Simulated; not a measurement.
# The substitutional impurity B_Ca in CaO (Fm-3m) at charge +1, part 2 of 2

How does the lattice of CaO (Fm-3m) respond to B_Ca at charge +1, and which states lie at the filling edge? The model is a cell of 64 host atoms with 1 Ca taken out and 1 B put in.

Plane-wave PAW DFT, PBE; relaxation and single points of a defect supercell at fixed charge in a uniform background.

So far. Step 2 (Geometry, PBE): Among the atoms that came to bonding distance: O31–B57 1.41 Å (from 2.42); O46–B57 1.41 Å (from 2.42); O61–B57 1.41 Å (from 2.42).

**3. Levels and charges at this geometry**

Level of this step: plane-wave PAW DFT, PBE; single point of a charged defect supercell on the structure relaxed with PBE; PAW set soft_1.

The relaxed structure is kept and the sampling changed to a 2×2×2 shifted mesh. This run also reports how far each state near the gap is spread.

The sampling is now a 2×2×2 shifted mesh.

qp1.point/input.yaml

```yaml
crystal:
  checkpoint: "../qp1.relax_smeared.run"
  host: checkpoint
total_charge: 1
basis:
  ecutwfc: 420
  xc_grid: 2
hamiltonian:
  xc: pbe
  pseudopotentials: { kind: paw, paw: { folder: soft_1 } }
kpoints:
  mp_grid: { grid: [2, 2, 2], shift: [0.5, 0.5, 0.5] }
scf:
  occupations: { method: fermi_dirac, width: 0.01 }
  max_iter: 100
output:
  forces: true
  eigenvalues: true
  charged_corrections:
    epsilon: 3.79
    static_epsilon: 16.74
    defect_position: [0.5, 0.5, 0.5]
  eigenstates: { localisation: true }
  populations: true
  band_densities: [{ bands: [v1, v1] }, { bands: [c1, c1] }]
  write_density: true
  write_potential: true
  volumetric_format: npy
checkpoint:
  read: "../qp1.relax_smeared.run"
  write: "../qp1.point.run"
  compress: false
  write_wavefunctions: false
  write_every: 100000
```

Command:

```bash
> dft run input.yaml --threads 4 --pin off --max-ram 7536MiB --backend cpu --events-out ev --progress --plain --runs-dir out
```

Numbers of over 12 decimals in the logs are rounded to 6 here.

Output:

```text
[...]
Warning: the atoms were moved onto the symmetric positions of the space group found under crystal.symmetry.tolerance 1.0e-5 (fractional; [...]
Warning: at least one further symmetry operation maps every atom of the structure, as the run holds it, onto an atom to within 2.16e-5 (fractional), and is not used: no operation is sought that the atoms, as the run holds them, miss by more than 2.00e-5, [...]
Warning: checkpoint.read: the run can stay near the saved state's solution: 41 site(s) moved relative to the saved geometry (max |Δs| = 5.189e-6 fractional); [...]
crystal.checkpoint: the structure is that of <dir>, a `relax` run, at its step 12: its result, under pbe at a charge of 1 e; 64 atoms read, 0 with a starting moment; crystal.structure_sha256 for this input is
[...]
Crystal: 64 atoms, lattice volume = 901.547 Å³
Basis set: ecut = 420 eV, 17557 PW (Γ), exchange–correlation on 144×144×144 points (8 copies of the dense FFT grid, shifted against one another)
Bands: 316, of which v1, the nominal top of the filled ones, is band 252 counted from 1 (251 counted from 0)
Symmetry: 2 space group operations
[...]
k-points: 3 of 8 (time reversal used)
[...]
iter 1 solved again at ethr=1.36e-5 eV; its pass at ethr=3.10e-3 eV (dr2=6.85e-2 eV) is discarded
[...]
SCF iter   8: F=-74752.826455 eV  HF=-74752.826455 eV  |F-HF|=6.87e-9  |Δ(HF+E_count)|=   1.38e-8  Δρ=1.35e-6  dr2=1.42e-8  ethr=1.98e-11  ⟨swp⟩=5.0  Hψ=5052  notcnv=0
SCF 1 converged in 8 iterations: F = -74752.826455 eV  dr2 = 1.42e-8
[...]
SCF converged after 8 iterations
Free energy (F): -74752.826455 eV
[...]
Internal energy: -74752.826455 eV  (E = F + TS)
E sigma→0 (E₀):  -74752.826455 eV
Fermi energy:    9.342082 eV
[...]
--- Forces (eV/Å), atoms counted from 1 ---
  atom   1  Ca     0.02136333     0.02166762    -0.02136333
  atom   2  Ca     0.01950875    -0.00172118     0.01568086
  [... 28 atoms left out ...]
  atom  31  O     -0.12631127     0.00254274    -0.00267557
  [... 14 atoms left out ...]
  atom  46  O      0.00248089    -0.12570783    -0.00248089
  [... 3 atoms left out ...]
  atom  50  Ca     0.01201466     0.07352048    -0.07288876
  atom  51  Ca     0.07278292     0.01184928    -0.07278292
  [... 1 atom left out ...]
  atom  53  O     -0.03171039    -0.03171419     0.15155131
  [... 3 atoms left out ...]
  atom  57  B      0.04933411     0.04863847    -0.04933411
  [... 2 atoms left out ...]
  atom  60  Ca     0.07288876     0.07352048    -0.01201466
  atom  61  O      0.00267557     0.00254274     0.12631127
  atom  62  O     -0.03163262    -0.15178709     0.03163262
  atom  63  O     -0.15155131    -0.03171419     0.03171039
  [... 1 atom left out ...]
  max |Σ_I F_I| component: 1.79e-5 eV/Å
--- Charged-cell corrections in eV (Makov–Payne, q = +1.000 e, ε = 3.790 of the electrons, 16.740 with the ions) ---
[...]
E_corr1          = +0.557945  (monopole, q²α_M/2εL)
  F Makov-Payne    = n/a  (the rows are of the electrons' constant alone; dft place-levels tells what screens the charge)
[...]
--- Band table (eV) ---
[...]
[... further k-points left out ...]
--- Löwdin populations: 64 sites ---
  site symbol       q [e]
     0     Ca      8.3558
     1     Ca      8.3556
  [... 28 atoms left out ...]
    30      O      6.8513
  [... 14 atoms left out ...]
    45      O      6.8513
  [... 3 atoms left out ...]
    49     Ca      8.3479
    50     Ca      8.3479
  [... 1 atom left out ...]
    52      O      7.3279
  [... 3 atoms left out ...]
    56      B      2.5625
  [... 2 atoms left out ...]
    59     Ca      8.3479
    60      O      6.8513
    61      O      7.3279
    62      O      7.3279
  [... 1 atom left out ...]
  spilling = 0.019076 (of n_electrons = 504.000000)
--- Band densities, each state counted as filled ---
  window                                       electrons  max residual (eV)  cut levels
  bands: [v1, v1]                               2.000000             1.8e-9           1
  bands: [c1, c1]                               2.000000             2.4e-4           0
```

Elapsed: 1.8 min, on 4 threads of Arm Neoverse V1, shared host; peak memory 3.9 GiB; 7.2 min of CPU time.

Under PBE at a 2×2×2 shifted mesh the largest force component on this structure is 0.15 eV/Å, so it isn't at rest in these settings.

From eigenstates.tsv, first k-point; energies on the run's zero. The participation number counts the atoms that a state is spread over, of 64; bands count from 0.

| spin | band | energy (eV) | occupation | participation | largest share on | share |
| --- | --- | --- | --- | --- | --- | --- |
| both | 246 | 6.981 | 2.00 | 26.3 | O22 | 0.07 |
| both | 247 | 7.003 | 2.00 | 14.2 | O62 | 0.17 |
| both | 248 | 7.036 | 2.00 | 12.8 | O53 | 0.23 |
| both | 249 | 7.058 | 2.00 | 17.8 | O62 | 0.13 |
| both | 250 | 7.159 | 2.00 | 26.4 | O21 | 0.06 |
| both | 251 | 7.180 | 2.00 | 26.3 | O56 | 0.06 |
| both | 252 | 11.503 | 0.00 | 53.6 | Ca58 | 0.03 |
| both | 253 | 11.609 | 0.00 | 51.8 | Ca4 | 0.03 |
| both | 254 | 11.634 | 0.00 | 53.2 | Ca10 | 0.03 |
| both | 255 | 11.983 | 0.00 | 43.6 | B57 | 0.06 |
| both | 256 | 12.027 | 0.00 | 53.0 | Ca49 | 0.03 |

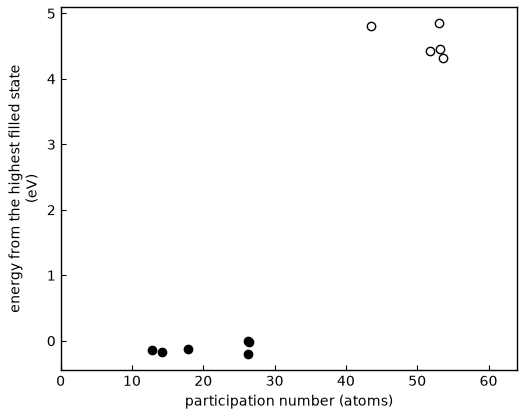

States next to the filling edge at the first k-point: energy against spread. Filled marks are occupied, open marks empty.

Under PBE at the first k-point of a 2×2×2 shifted mesh, the highest filled state is spread over 26 of 64 atoms, and the lowest empty one, 4.32 eV above it, is spread over 54 of 64 atoms.

Valence electrons by atom (Löwdin), nearest atoms first, with the excess over far atoms of the same element, which can also hold differences between inequivalent host sites (the log counts sites from 0):

| atom | distance from the centre (Å) | electrons | excess |
| --- | --- | --- | --- |
| B57 | 1.11 | 2.563 | - |
| O61 | 1.87 | 6.851 | -0.475 |
| O31 | 1.87 | 6.851 | -0.475 |
| O46 | 1.87 | 6.851 | -0.475 |
| O62 | 2.66 | 7.328 | 0.002 |
| O63 | 2.66 | 7.328 | 0.002 |
| O53 | 2.67 | 7.328 | 0.002 |
| Ca60 | 3.32 | 8.348 | -0.008 |

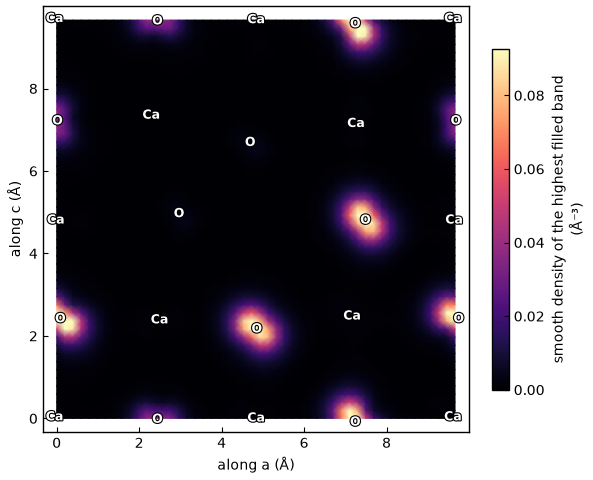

Smooth density of the highest filled band in the ac plane at fractional y = 0.500, through the centre, with atoms of Ca and O within 0.45 Å of it.

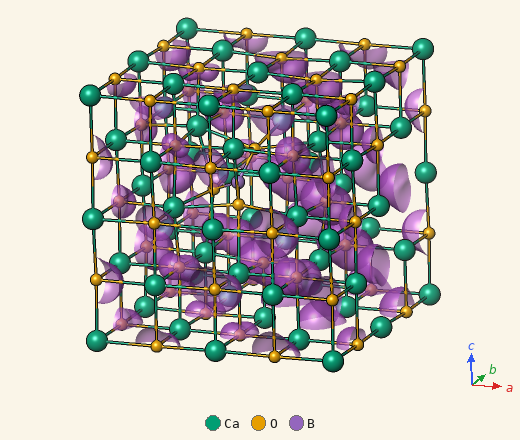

Surface of smooth density of the highest filled band = 0.0062 Å⁻³, which holds about 70 % of the integral of its size.

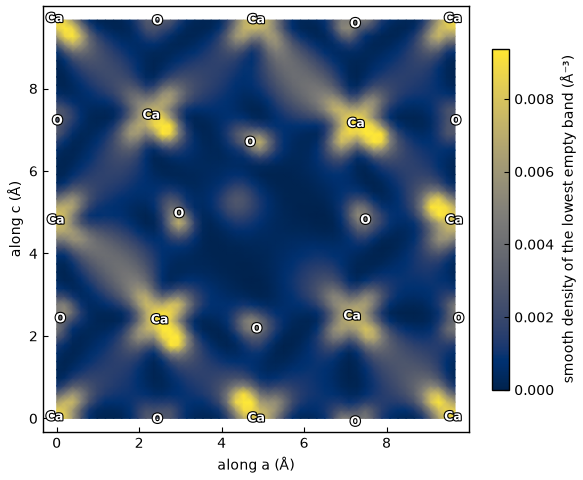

Smooth density of the lowest empty band in the ac plane at fractional y = 0.500, through the centre, with atoms of Ca and O within 0.45 Å of it.

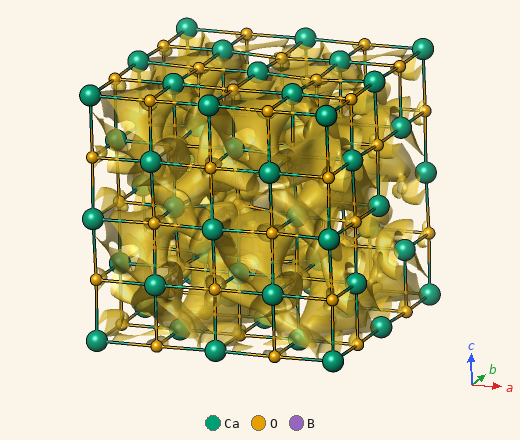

Surface of smooth density of the lowest empty band = 0.002 Å⁻³, which holds about 70 % of the integral of its size.

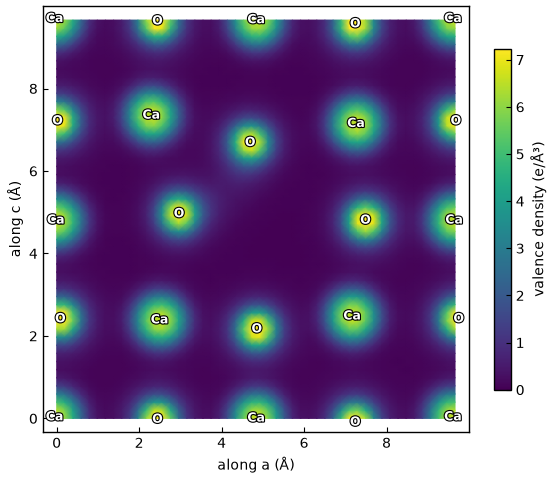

Valence density in the ac plane at fractional y = 0.500, through the centre, with atoms of Ca and O within 0.45 Å of it. It is the smooth field of the valence electrons, not physical close to the nuclei.

From the caveats of place-levels on the PBE run of this state at a 2×2×2 shifted mesh, each cut to its opening words:

- charge +1: it parts from the run at its places by a charge that spreads by about 4.1 Å along one vector (1.7 Å or more is wide), by its potential at epsilon 3.79, taken [...]
- charge +1: the host's ions (past the first shell or, of a walk that freed a part, those that it held) aren't shown at rest: they stand up to 0.158 Å off their sites, 0.61 [...]
- charge +1: the far atoms show a dipole or second moment of the defect's charge, for which the correction takes or leaves out 0.07 eV: further moments aren't read, and the [...]
- charge +1: its sublattices stand up to 0.0108 Å off the host's, which by the two runs' forces adds about +0.01 eV to its energy against the host's, and moves the band [...]
- charge +1: its displacements don't fall off away from the defect: farther atoms stand 0.054 Å off the host's places

**4. Summary of results**

```
charge                                                                 : +1
total moment                                                           : none, the run has no spin polarisation
energy gained in the first finished relaxation of this state as set up : 8.48 eV, from the randomly displaced start
largest displacement from the ideal sites                              : 1.11 Å
neighbours of B57                                                      : O 1.41, O 1.41, O 1.41, Ca 2.73, Ca 2.73, Ca 2.73 Å
move of B57 off its site                                               : 1.11 Å
highest filled state at the first k-point                              : spread over 26 of 64 atoms
lowest empty state at the first k-point                                : 4.32 eV above it, spread over 54 of 64 atoms
```

At charge +1 the cell relaxes by 8.48 eV from its start (a figure that depends in part on that start) in its first finished relaxation; after the last one (PBE) atoms stand up to 1.11 Å from the ideal sites; at the first k-point the highest filled state is spread over 26 of 64 atoms and the lowest empty one lies 4.32 eV above it. place-levels (PBE) holds charge +1 at 0 μB. The energy fell by 8.478 eV from the randomly displaced start; against the sites as typed, B57 ends farthest off, by 1.11 Å, once the mean shift is taken out. B57 ends 1.11 Å from where it was put, so the defect's name tells the start alone. Against a neutral run at the same places, place-levels reads the difference in charge as wide (4.13 Å where it is widest against the cell, wide from 1.67 Å); the carrier so read can be that of either run. Limits: PBE makes the gap too small and tends to spread out bound carriers; force components of up to 0.15 eV/Å remain in a run at the final settings.

[Logs are printed without paths, hosts, clocks, repeated set-up lines and the standing remarks that a program may print on its own settings, such as how far it seeks lower states.]

[Hosts, paths, dates, database ids (printed as entryN), source tags and the programs' standing remarks are cut or masked in the printed files.]

[A defect's name tells the site on which it was built; relaxed atoms can leave that site.]

[For some hosts the program warned that the k-mesh of the response run may be too coarse for force constants and the static dielectric constant; such warnings are not shown here.]
